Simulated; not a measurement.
# NaGdS₂: zone-centre modes as displacements

NaGdS₂ in the trigonal space group R3̄m; a = 4.014 Å and c = 19.878 Å. The arrows show how the atoms move in one of the vibrations at the zone centre; half a period later all arrows turn round. Modes computed with PBEsol+U by linear response (a plane-wave cutoff of 420 eV and 9 × 9 × 9 k-points).

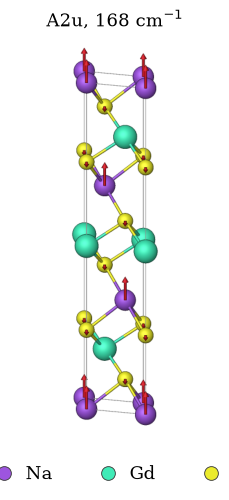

The A2u mode at 168 cm⁻¹: Na has 85 % of the kinetic energy. It absorbs infrared light. For polar vibrations these are the transverse frequencies; the longitudinal partner, which the crystal's own electric field lifts, lies higher.

The run is spin-polarised and ferromagnetic; other magnetic orders weren't compared here.

The run (DFPT phonons, PBEsol+U, spin-polarised, NaGdS2, 4 atoms, k-mesh 9×9×9, cutoff 420 eV) took 5.2 min on 2 threads of AMD EPYC 9R45 (Zen 5), shared host.
